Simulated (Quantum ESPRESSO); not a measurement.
# Magnetic state of CrSBr from several starts, part 2 of 3

Aim: find out which collinear order of CrSBr costs least.

Quantum ESPRESSO 7.5; PBE with U = 3.5 eV on Cr d (ortho-atomic projectors); plane waves with GBRV 1.5 PBE potentials, no spin-orbit coupling.

So far, absolute magnetization (μB): step 2 (run 1 (ferro ++)) 7.45.

### Step 3. Start 2: antiferro +−

Contents of pw.in:

```
&CONTROL
  calculation = 'scf'
  prefix = 'pwscf'
  outdir = './tmp'
  pseudo_dir = './pseudo'
  disk_io = 'nowf'
/
&SYSTEM
  ibrav = 0
  celldm(1) = 8
  nat = 6
  ntyp = 4
  ecutwfc = 40
  ecutrho = 280
  nbnd = 37
  occupations = 'smearing'
  smearing = 'fd'
  degauss = 0.00734986
  nspin = 2
  starting_magnetization(1) = 0.2143
  starting_magnetization(2) = -0.2143
  starting_magnetization(3) = 0
  starting_magnetization(4) = 0
/
&ELECTRONS
  conv_thr = 1.2d-08
  electron_maxstep = 150
  mixing_beta = 0.3
/
ATOMIC_SPECIES
Cr1    51.9961 cr_pbe_v1.5.uspp.F.UPF
Cr2    51.9961 cr_pbe_v1.5.uspp.F.UPF
S      32.0600 s_pbe_v1.4.uspp.F.UPF
Br     79.9040 br_pbe_v1.4.uspp.F.UPF
CELL_PARAMETERS alat
   0.8363115576062    0.0000000000000    0.0000000000000
   0.0000000000000    1.1233174237334    0.0000000000000
   0.0000000000000    0.0000000000000    1.9828051400013
ATOMIC_POSITIONS crystal
Cr1     0.5000000000    0.0000000000    0.8787434000
Cr2     0.0000000000    0.5000000000    0.1212566000
S       0.5000000000    0.5000000000    0.9295014300
S       0.0000000000    0.0000000000    0.0704985700
Br      0.0000000000    0.0000000000    0.6659578600
Br      0.5000000000    0.5000000000    0.3340421400
K_POINTS automatic
8 6 4 0 0 0
HUBBARD {ortho-atomic}
U Cr1-3d 3.5000
U Cr2-3d 3.5000
```

Launch:

```bash
OMP_NUM_THREADS=1 mpirun -n 4 pw.x -nk 4 -in pw.in > pw.out
```

What it wrote:

```text
[banner, memory and clock lines left out]
Program PWSCF v.7.5 starts

     Message from routine setup:
     using ibrav=0 with symmetry is DISCOURAGED, use correct ibrav instead

     bravais-lattice index     =            0
     lattice parameter (alat)  =       8.0000  a.u.
     unit-cell volume          =     953.7193 (a.u.)^3
     number of atoms/cell      =            6
     number of atomic types    =            4
     number of electrons       =        54.00
     number of Kohn-Sham states=           37
     kinetic-energy cutoff     =      40.0000  Ry
     charge density cutoff     =     280.0000  Ry
     scf convergence threshold =      1.2E-08
     mixing beta               =       0.3000
     number of iterations used =            8  plain     mixing
     Exchange-correlation=  SLA  PW   PBX  PBC
                           (   1   4   3   4   0   0   0)
     Hubbard projectors: ortho-atomic
     Hubbard parameters of DFT+U (Dudarev formulation) in eV:
     U(Cr1-3d) =  3.5000
     U(Cr2-3d) =  3.5000

     Internal variables: lda_plus_u =T, lda_plus_u_kind = 0

     Internal variables: orbital_resolved =F, hub_pot_fix =F, apply_U = F

     celldm(1)=   8.000000  celldm(2)=   0.000000  celldm(3)=   0.000000
     celldm(4)=   0.000000  celldm(5)=   0.000000  celldm(6)=   0.000000

     crystal axes: (cart. coord. in units of alat)
               a(1) = (   0.836312   0.000000   0.000000 )
               a(2) = (   0.000000   1.123317   0.000000 )
               a(3) = (   0.000000   0.000000   1.982805 )

     reciprocal axes: (cart. coord. in units 2 pi/alat)
               b(1) = (  1.195727  0.000000  0.000000 )
               b(2) = (  0.000000  0.890220  0.000000 )
               b(3) = (  0.000000  0.000000  0.504336 )

     PseudoPot. # 1 for Cr read from file:
     cr_pbe_v1.5.uspp.F.UPF
     Pseudo is Ultrasoft + core correction, Zval = 14.0

     PseudoPot. # 2 for Cr read from file:
     cr_pbe_v1.5.uspp.F.UPF
     Pseudo is Ultrasoft + core correction, Zval = 14.0

     PseudoPot. # 3 for S  read from file:
     s_pbe_v1.4.uspp.F.UPF
     Pseudo is Ultrasoft + core correction, Zval =  6.0

     PseudoPot. # 4 for Br read from file:
     br_pbe_v1.4.uspp.F.UPF
     Pseudo is Ultrasoft + core correction, Zval =  7.0

     atomic species   valence    mass     pseudopotential
     Cr1              14.00    51.99610     Cr( 1.00)
     Cr2              14.00    51.99610     Cr( 1.00)
     S                 6.00    32.06000     S ( 1.00)
     Br                7.00    79.90400     Br( 1.00)

     Starting magnetic structure
     atomic species   magnetization
     Cr1             0.214
     Cr2            -0.214
     S               0.000
     Br              0.000

      4 Sym. Ops. (no inversion) found

   Cartesian axes

     site n.     atom                  positions (alat units)
         1        Cr1    tau(   1) = (   0.4181558   0.0000000   1.7423769  )
         2        Cr2    tau(   2) = (   0.0000000   0.5616587   0.2404282  )
         3        S      tau(   3) = (   0.4181558   0.5616587   1.8430202  )
         4        S      tau(   4) = (   0.0000000   0.0000000   0.1397849  )
         5        Br     tau(   5) = (   0.0000000   0.0000000   1.3204647  )
         6        Br     tau(   6) = (   0.4181558   0.5616587   0.6623405  )

     number of k points=    60  Fermi-Dirac smearing, width (Ry)=  0.0073
                       cart. coord. in units 2pi/alat
        k(    1) = (   0.0000000   0.0000000   0.0000000), wk =   0.0052083
        k(    2) = (   0.0000000   0.0000000   0.1260840), wk =   0.0104167
        k(    3) = (   0.0000000   0.0000000  -0.2521680), wk =   0.0052083
        k(    4) = (   0.0000000   0.1483701   0.0000000), wk =   0.0104167
        k(    5) = (   0.0000000   0.1483701   0.1260840), wk =   0.0208333
        [... 55 further k-points ...]

     Dense  grid:    75421 G-vectors     FFT dimensions: (  36,  48,  90)

     Smooth grid:    32697 G-vectors     FFT dimensions: (  27,  40,  64)

     Check: negative core charge=   -0.000003
     Generating pointlists ...
     new r_m :   0.2331 (alat units)  1.8651 (a.u.) for type    1
     new r_m :   0.2331 (alat units)  1.8651 (a.u.) for type    2
     new r_m :   0.2331 (alat units)  1.8651 (a.u.) for type    3
     new r_m :   0.2450 (alat units)  1.9603 (a.u.) for type    4

     Initial potential from superposition of free atoms

     starting charge      51.9999, renormalised to      54.0000

     negative rho (up, down):  2.002E-03 2.002E-03

     STARTING HUBBARD OCCUPATIONS:

     =================== HUBBARD OCCUPATIONS ===================
     ------------------------ ATOM    1 ------------------------
     Tr[ns(  1)] (up, down, total) =   3.40000  0.00000  3.40000
     Atomic magnetic moment for atom   1 =   3.40000
     [... lines left out ...]
     ------------------------ ATOM    2 ------------------------
     Tr[ns(  2)] (up, down, total) =   0.00000  3.40000  3.40000
     Atomic magnetic moment for atom   2 =  -3.40000
     [... lines left out ...]
     Number of occupied Hubbard levels =    6.8000

     Atomic wfc used for Hubbard projectors are orthogonalized

     Starting wfcs are   36 randomized atomic wfcs +    1 random wfcs

     Self-consistent Calculation

     iteration #  1     ecut=    40.00 Ry     beta= 0.30
     Davidson diagonalization with overlap
     ethr =  1.00E-02,  avg # of iterations =  4.5

     =================== HUBBARD OCCUPATIONS ===================
     ------------------------ ATOM    1 ------------------------
     Tr[ns(  1)] (up, down, total) =   3.56890  0.38007  3.94897
     Atomic magnetic moment for atom   1 =   3.18883
     [... lines left out ...]
     ------------------------ ATOM    2 ------------------------
     Tr[ns(  2)] (up, down, total) =   0.38005  3.56903  3.94908
     Atomic magnetic moment for atom   2 =  -3.18898
     [... lines left out ...]
     Number of occupied Hubbard levels =    7.8981

     negative rho (up, down):  2.089E-03 2.089E-03

     total energy              =    -492.64720397 Ry
     estimated scf accuracy    <       1.20095177 Ry

     total magnetization       =     0.00 Bohr mag/cell
     absolute magnetization    =     6.81 Bohr mag/cell

     iteration #  2     ecut=    40.00 Ry     beta= 0.30
     Davidson diagonalization with overlap
     ethr =  2.22E-03,  avg # of iterations =  2.0

     negative rho (up, down):  2.038E-03 2.038E-03

     total energy              =    -492.90093448 Ry
     estimated scf accuracy    <       0.09328928 Ry

     total magnetization       =     0.00 Bohr mag/cell
     absolute magnetization    =     7.11 Bohr mag/cell

     [... further iterations left out ...]

     iteration # 13     ecut=    40.00 Ry     beta= 0.30
     Davidson diagonalization with overlap
     ethr =  1.06E-09,  avg # of iterations =  2.0

     negative rho (up, down):  3.833E-03 3.833E-03

     total energy              =    -492.93650393 Ry
     estimated scf accuracy    <       0.00000004 Ry

     total magnetization       =     0.00 Bohr mag/cell
     absolute magnetization    =     7.12 Bohr mag/cell

     iteration # 14     ecut=    40.00 Ry     beta= 0.30
     Davidson diagonalization with overlap
     ethr =  7.16E-11,  avg # of iterations =  2.1

     negative rho (up, down):  3.834E-03 3.834E-03

     Magnetic moment per site  (integrated on atomic sphere of radius R)
     atom   1 (R=0.233)  charge= 11.8176  magn=  2.9044
     atom   2 (R=0.233)  charge= 11.8176  magn= -2.9044
     atom   3 (R=0.233)  charge=  4.1375  magn=  0.0361
     atom   4 (R=0.233)  charge=  4.1375  magn= -0.0361
     atom   5 (R=0.245)  charge=  4.7695  magn= -0.0478
     atom   6 (R=0.245)  charge=  4.7695  magn=  0.0478

     End of self-consistent calculation

     =================== HUBBARD OCCUPATIONS ===================
     ------------------------ ATOM    1 ------------------------
     Tr[ns(  1)] (up, down, total) =   3.82187  0.53071  4.35257
     Atomic magnetic moment for atom   1 =   3.29116
     [... lines left out ...]
     ------------------------ ATOM    2 ------------------------
     Tr[ns(  2)] (up, down, total) =   0.53071  3.82187  4.35257
     Atomic magnetic moment for atom   2 =  -3.29116
     [... lines left out ...]
     Number of occupied Hubbard levels =    8.7051

     Number of k-points >= 100: set verbosity='high' to print the bands.

     the Fermi energy is     5.4378 ev

!    total energy              =    -492.93650412 Ry
     estimated scf accuracy    <          7.5E-09 Ry
     smearing contrib. (-TS)   =      -0.00019774 Ry
     internal energy E=F+TS    =    -492.93630638 Ry

     The total energy is F=E-TS. E is the sum of the following terms:
     one-electron contribution =    -395.70614935 Ry
     hartree contribution      =     213.22987125 Ry
     xc contribution           =    -114.38035003 Ry
     ewald contribution        =    -196.33329426 Ry
     Hubbard energy            =       0.25361600 Ry

     total magnetization       =    -0.00 Bohr mag/cell
     absolute magnetization    =     7.12 Bohr mag/cell

     convergence has been achieved in  14 iterations
```

The job ended after 5.7 min (4 MPI ranks of AMD EPYC (Zen 3), shared host; peak memory 1 GiB; 19 min of CPU time).

Spin moment in the atom's sphere by atom:

```tsv
atom	spin moment in the atom's sphere (μB)
Cr1	2.90
Cr2	-2.90
S3	0.04
S4	-0.04
Br5	-0.05
Br6	0.05
```

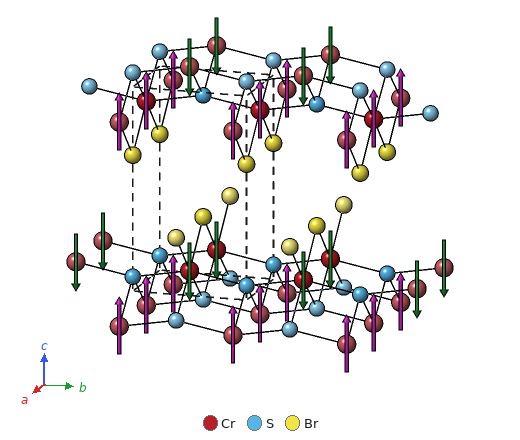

Spin moment in the atom's sphere as arrows, the longest 2.90 μB. Up and down stand for the sign. Arrows give size and sign along the axis of quantisation, drawn up and down the page. The two directions have two colours. 1×2×1 cells are drawn. Some periodic images of atoms are drawn too.

Read from the output:

```yaml
smearing_term_ts: 0.002690 eV
magnetization: 0 μB
absolute_magnetization: 7.118 μB
final_state: antiferromagnetic
```

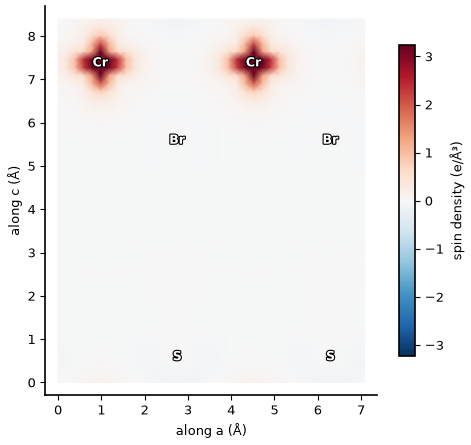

Spin density in the ac plane at fractional y = 0.000, with atoms of Cr and S and Br within 0.2 Å of it. The map starts off the cell's origin, so that atoms lie inside it.

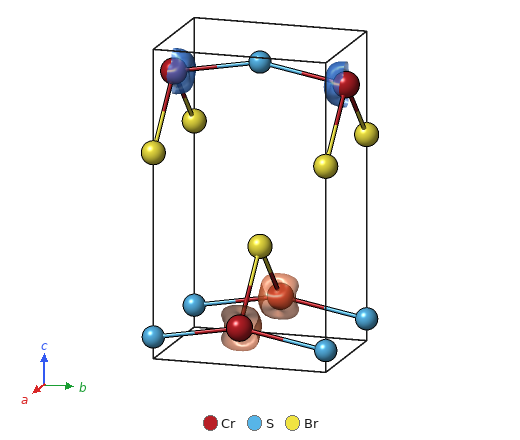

Surfaces of spin density = ±0.93 e/Å³, which hold about 50 % of the integral of its size. The two colours are the two signs.

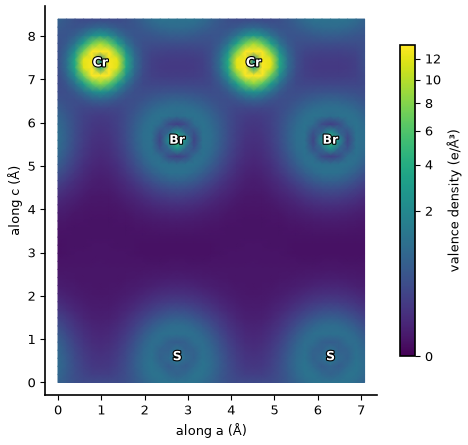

Valence density in the ac plane at fractional y = 0.000, with atoms of Cr and S and Br within 0.2 Å of it. It is the smooth field of the valence electrons, not physical close to the nuclei. The map starts off the cell's origin, so that atoms lie inside it. The colour scale is stretched toward low values.

### Step 4. Start 3: antiferro q=(1/2,1/2,0) +−+−

This order needs a doubled cell of 12 atoms. The wavevector q is in fractions of the reciprocal vectors of the crystal's primitive cell, as the cells of these inputs are built from it; moments change sign between cells as cos(2π q·R).

Contents of pw.in:

```
&CONTROL
  calculation = 'scf'
  prefix = 'pwscf'
  outdir = './tmp'
  pseudo_dir = './pseudo'
  disk_io = 'nowf'
/
&SYSTEM
  ibrav = 0
  celldm(1) = 8
  nat = 12
  ntyp = 4
  ecutwfc = 40
  ecutrho = 280
  nbnd = 70
  occupations = 'smearing'
  smearing = 'fd'
  degauss = 0.00734986
  nspin = 2
  starting_magnetization(1) = 0.2143
  starting_magnetization(2) = -0.2143
  starting_magnetization(3) = 0
  starting_magnetization(4) = 0
/
&ELECTRONS
  conv_thr = 2.4d-08
  electron_maxstep = 150
  mixing_beta = 0.3
/
ATOMIC_SPECIES
Cr1    51.9961 cr_pbe_v1.5.uspp.F.UPF
Cr2    51.9961 cr_pbe_v1.5.uspp.F.UPF
S      32.0600 s_pbe_v1.4.uspp.F.UPF
Br     79.9040 br_pbe_v1.4.uspp.F.UPF
CELL_PARAMETERS alat
   1.6726231152124    0.0000000000000    0.0000000000000
   0.8363115576062    1.1233174237334    0.0000000000000
   0.0000000000000    0.0000000000000    1.9828051400013
ATOMIC_POSITIONS crystal
Cr1     0.2500000000    0.0000000000    0.8787434000
Cr2     0.7500000000    0.0000000000    0.8787434000
Cr1     0.7500000000    0.5000000000    0.1212566000
Cr2     0.2500000000    0.5000000000    0.1212566000
S       0.0000000000    0.5000000000    0.9295014300
S       0.5000000000    0.5000000000    0.9295014300
S       0.0000000000    0.0000000000    0.0704985700
S       0.5000000000    0.0000000000    0.0704985700
Br      0.0000000000    0.0000000000    0.6659578600
Br      0.5000000000    0.0000000000    0.6659578600
Br      0.0000000000    0.5000000000    0.3340421400
Br      0.5000000000    0.5000000000    0.3340421400
K_POINTS automatic
5 6 3 0 0 0
HUBBARD {ortho-atomic}
U Cr1-3d 3.5000
U Cr2-3d 3.5000
```

What it wrote:

```text
     [... lines left out ...]
Program PWSCF v.7.5 starts
     [... lines left out ...]
     number of atoms/cell      =           12
     [... lines left out ...]
     number of electrons       =       108.00
     number of Kohn-Sham states=           70
     kinetic-energy cutoff     =      40.0000  Ry
     charge density cutoff     =     280.0000  Ry
     scf convergence threshold =      2.4E-08
     [... lines left out ...]
      4 Sym. Ops., with inversion, found ( 3 have fractional translation)
     [... lines left out ...]
     number of k points=    56  Fermi-Dirac smearing, width (Ry)=  0.0073
     [... lines left out ...]
     iteration # 14     ecut=    40.00 Ry     beta= 0.30
     [... lines left out ...]
     Magnetic moment per site  (integrated on atomic sphere of radius R)
     atom   1 (R=0.233)  charge= 11.8172  magn=  2.9107
     atom   2 (R=0.233)  charge= 11.8172  magn= -2.9107
     atom   3 (R=0.233)  charge= 11.8172  magn=  2.9107
     atom   4 (R=0.233)  charge= 11.8172  magn= -2.9107
     atom   5 (R=0.233)  charge=  4.1369  magn=  0.0000
     atom   6 (R=0.233)  charge=  4.1369  magn=  0.0000
     atom   7 (R=0.233)  charge=  4.1369  magn=  0.0000
     atom   8 (R=0.233)  charge=  4.1369  magn=  0.0000
     atom   9 (R=0.245)  charge=  4.7698  magn=  0.0000
     atom  10 (R=0.245)  charge=  4.7698  magn=  0.0000
     atom  11 (R=0.245)  charge=  4.7698  magn=  0.0000
     atom  12 (R=0.245)  charge=  4.7698  magn=  0.0000
     [... lines left out ...]
     Tr[ns(  1)] (up, down, total) =   3.82348  0.52760  4.35107
     [... lines left out ...]
     Tr[ns(  2)] (up, down, total) =   0.52760  3.82348  4.35108
     [... lines left out ...]
     Tr[ns(  3)] (up, down, total) =   3.82348  0.52760  4.35107
     [... lines left out ...]
     Tr[ns(  4)] (up, down, total) =   0.52760  3.82348  4.35108
     [... lines left out ...]
     the Fermi energy is     5.6639 ev
!    total energy              =    -985.87184926 Ry
     estimated scf accuracy    <       0.00000002 Ry
     smearing contrib. (-TS)   =      -0.00003714 Ry
     [... lines left out ...]
     total magnetization       =    -0.00 Bohr mag/cell
     absolute magnetization    =    14.26 Bohr mag/cell
     convergence has been achieved in  14 iterations
```

It took 20 min on 4 MPI ranks; peak memory 2.5 GiB; 70 min of CPU time.

Spin moment in the atom's sphere by atom:

```tsv
atom	spin moment in the atom's sphere (μB)
Cr1	2.91
Cr2	-2.91
Cr3	2.91
Cr4	-2.91
S5	0.00
S6	0.00
S7	0.00
S8	0.00
Br9	0.00
Br10	0.00
Br11	0.00
Br12	0.00
```

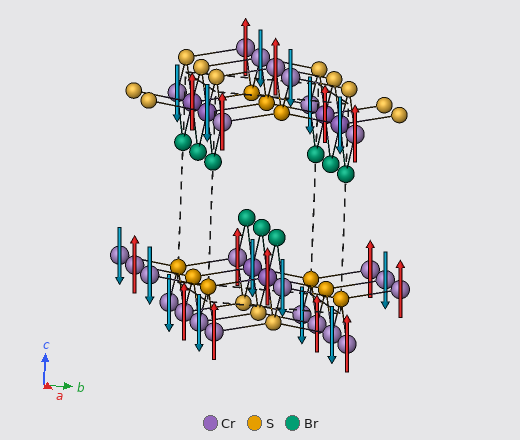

Spin moment in the atom's sphere as arrows, the longest 2.91 μB. Up and down stand for the sign. Arrows give size and sign along the axis of quantisation, drawn up and down the page. The two directions have two colours. Some periodic images of atoms are drawn too.

This step gave:

```
smearing term TS       : 5.05e-4 eV
magnetization          : 0 μB
absolute magnetization : 14.26 μB
final state            : antiferromagnetic
```

### Step 5. Run 4, typed as antiferro q=(0,1/2,0) +−+−

This order needs a doubled cell of 12 atoms.

Contents of pw.in:

```
&CONTROL
  calculation = 'scf'
  prefix = 'pwscf'
  outdir = './tmp'
  pseudo_dir = './pseudo'
  disk_io = 'nowf'
/
&SYSTEM
  ibrav = 0
  celldm(1) = 8
  nat = 12
  ntyp = 4
  ecutwfc = 40
  ecutrho = 280
  nbnd = 70
  occupations = 'smearing'
  smearing = 'fd'
  degauss = 0.00734986
  nspin = 2
  starting_magnetization(1) = 0.2143
  starting_magnetization(2) = -0.2143
  starting_magnetization(3) = 0
  starting_magnetization(4) = 0
/
&ELECTRONS
  conv_thr = 2.4d-08
  electron_maxstep = 150
  mixing_beta = 0.3
/
ATOMIC_SPECIES
Cr1    51.9961 cr_pbe_v1.5.uspp.F.UPF
Cr2    51.9961 cr_pbe_v1.5.uspp.F.UPF
S      32.0600 s_pbe_v1.4.uspp.F.UPF
Br     79.9040 br_pbe_v1.4.uspp.F.UPF
CELL_PARAMETERS alat
   0.8363115576062    0.0000000000000    0.0000000000000
   0.0000000000000    2.2466348474669    0.0000000000000
   0.0000000000000    0.0000000000000    1.9828051400013
ATOMIC_POSITIONS crystal
Cr1     0.5000000000    0.0000000000    0.8787434000
Cr2     0.5000000000    0.5000000000    0.8787434000
Cr1     0.0000000000    0.2500000000    0.1212566000
Cr2     0.0000000000    0.7500000000    0.1212566000
S       0.5000000000    0.2500000000    0.9295014300
S       0.5000000000    0.7500000000    0.9295014300
S       0.0000000000    0.0000000000    0.0704985700
S       0.0000000000    0.5000000000    0.0704985700
Br      0.0000000000    0.0000000000    0.6659578600
Br      0.0000000000    0.5000000000    0.6659578600
Br      0.5000000000    0.2500000000    0.3340421400
Br      0.5000000000    0.7500000000    0.3340421400
K_POINTS automatic
8 3 4 0 0 0
HUBBARD {ortho-atomic}
U Cr1-3d 3.5000
U Cr2-3d 3.5000
```

What it wrote:

```text
     [... lines left out ...]
Program PWSCF v.7.5 starts
     [... lines left out ...]
     number of atoms/cell      =           12
     [... lines left out ...]
     number of electrons       =       108.00
     number of Kohn-Sham states=           70
     kinetic-energy cutoff     =      40.0000  Ry
     charge density cutoff     =     280.0000  Ry
     scf convergence threshold =      2.4E-08
     [... lines left out ...]
      4 Sym. Ops., with inversion, found ( 2 have fractional translation)
     [... lines left out ...]
     number of k points=    35  Fermi-Dirac smearing, width (Ry)=  0.0073
     [... lines left out ...]
     iteration # 14     ecut=    40.00 Ry     beta= 0.30
     [... lines left out ...]
     Magnetic moment per site  (integrated on atomic sphere of radius R)
     atom   1 (R=0.233)  charge= 11.8195  magn=  2.9467
     atom   2 (R=0.233)  charge= 11.8195  magn= -2.9467
     atom   3 (R=0.233)  charge= 11.8195  magn=  2.9467
     atom   4 (R=0.233)  charge= 11.8195  magn= -2.9467
     atom   5 (R=0.233)  charge=  4.1347  magn= -0.1229
     atom   6 (R=0.233)  charge=  4.1347  magn=  0.1229
     atom   7 (R=0.233)  charge=  4.1347  magn= -0.1229
     atom   8 (R=0.233)  charge=  4.1347  magn=  0.1229
     atom   9 (R=0.245)  charge=  4.7703  magn= -0.0523
     atom  10 (R=0.245)  charge=  4.7703  magn=  0.0523
     atom  11 (R=0.245)  charge=  4.7703  magn= -0.0523
     atom  12 (R=0.245)  charge=  4.7703  magn=  0.0523
     [... lines left out ...]
     Tr[ns(  1)] (up, down, total) =   3.84272  0.51122  4.35394
     [... lines left out ...]
     Tr[ns(  2)] (up, down, total) =   0.51121  3.84272  4.35393
     [... lines left out ...]
     Tr[ns(  3)] (up, down, total) =   3.84272  0.51122  4.35394
     [... lines left out ...]
     Tr[ns(  4)] (up, down, total) =   0.51121  3.84272  4.35393
     [... lines left out ...]
     the Fermi energy is     5.7090 ev
!    total energy              =    -985.87965648 Ry
     estimated scf accuracy    <       0.00000001 Ry
     smearing contrib. (-TS)   =      -0.00003151 Ry
     [... lines left out ...]
     total magnetization       =     0.00 Bohr mag/cell
     absolute magnetization    =    14.62 Bohr mag/cell
     convergence has been achieved in  14 iterations
```

Run time: 13 min. Hardware: 4 MPI ranks; peak memory 1.9 GiB.

Read from the output:

```yaml
smearing_term_ts: 4.29e-4 eV
magnetization: 0 μB
absolute_magnetization: 14.62 μB
final_state: antiferromagnetic
largest_moment: 2.947 μB
```

(Part 2 of 3 ends here.)

[Logs and program files are shortened in this print: banners, set-up blocks, solver, clock and traceback lines can be left out without a mark of their own.]

[Logs are printed without paths, hosts, clocks, repeated set-up lines and the standing remarks that a program may print on its own settings, such as how far it seeks lower states.]

[Hosts, paths, dates, database ids (printed as entryN), source tags and the programs' standing remarks are cut or masked in the printed files.]

[Where a cell is said to come from a database of computed structures, the database is the Materials Project.]
